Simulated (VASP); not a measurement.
## BaCuSe2: pressure against volume scale, fitted and tested on a withheld row

System: BaCuSe2, 1 Ba, 2 Se and 1 Cu in the cell, space group I-4m2. It takes the structure of a Materials Project entry for BaCuS2 (space group 119 there), with some of its atoms replaced by other elements, volume scaled by an estimate. From the study “A VASP study of BaCuSe2 (PBE + D3): structure first, properties next”.

Method: PBE with D3, no spin polarisation; plane waves and PAW (Ba_sv, Se, Cu); invented cell (VASP 6.6.1). Settings shared by all rows: PAW datasets (Ba_sv, Se, Cu), PAW release PBE 64, 8×8×8 k-mesh, ENCUT 400 eV, ISMEAR -1, SIGMA 0.05 eV. Spin-orbit coupling is left out, and with elements this heavy it would split and shift bands near the Fermi level. Magnetism was not tested. With an odd electron count and no spin the cell is a metal by construction. All values are for a static lattice at zero temperature.

Computed values, one withheld:

```tsv
volume scale	pressure (GPa)
0.94	4.031
0.96	2.553
0.98	1.217
1	0.029
1.02	?
1.04	-1.981
1.06	-2.815
```

Q: Fit the rows given and predict the pressure at volume scale = 1.02.

**Law.** The bulk modulus is B = −dP/d ln V, and it changes with volume, so the pressure is fitted as a parabola in u = ln(V/1). In symbols, P = c0 + c1 u + c2 u², with pressure in GPa.

**Fit.** Least squares on 6 rows gives c0 = 0.026365, c1 = -56.4717 and c2 = 132.959.

```tsv
volume scale	u	computed	fit	computed − fit
0.94	-0.061875	4.031	4.0296	0.0014
0.96	-0.040822	2.553	2.5532	-0.0002
0.98	-0.020203	1.217	1.2215	-0.0045
1	0	0.029	0.0264	0.0026
1.04	0.039221	-1.981	-1.9840	0.0030
1.06	0.058269	-2.815	-2.8127	-0.0023
```

At V = 1, where u = 0, the slope gives B = −dP/d ln V = 56.5 GPa. The fit crosses zero pressure at u = 4.7e-4, V = 1.

Shape and fractional positions are held, so this modulus can lie above that of a cell free to relax.

**Prediction.** At volume scale = 1.02, u = 0.019803, so the law predicts -1.0398 GPa. The computed value is -1.037 GPa, 0.0028 above the prediction (0.3 % of it). The row lies between fitted rows, so this is an interpolation. The miss is about equal to the rms residual of the fit, 0.0027.

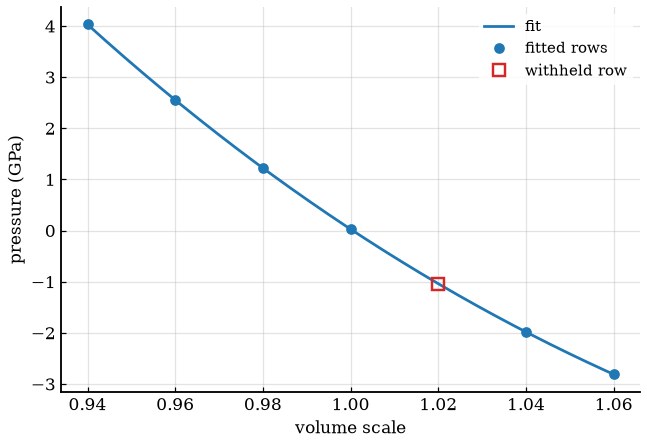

The rows, the fitted law and the withheld row.

Wall times in the study that this comes from, which may hold more runs than are used here (VASP, SCF, PBE with dispersion, BaCuSe2, 4 atoms, k-mesh 8×8×8, cutoff 400 eV): 7 runs, 1.7 to 2.5 min each, on 2 MPI ranks of AMD EPYC 7R43 (Zen 3), shared host.

[Lines on the potential files, build, host, timing and source positions are cut from VASP's logs without a mark.]

[Logs are printed without paths, hosts, clocks, repeated set-up lines and the standing remarks that a program may print on its own settings, such as how far it seeks lower states.]

[Hosts, paths, dates, database ids (printed as entryN), source tags and the programs' standing remarks are cut or masked in the printed files.]

[A measured line is paired with the nearest computed mode of its activity, which favours agreement.]

[In band tables of VASP the shares of atoms and orbitals are scaled to a sum of 1 inside the atoms' spheres.]
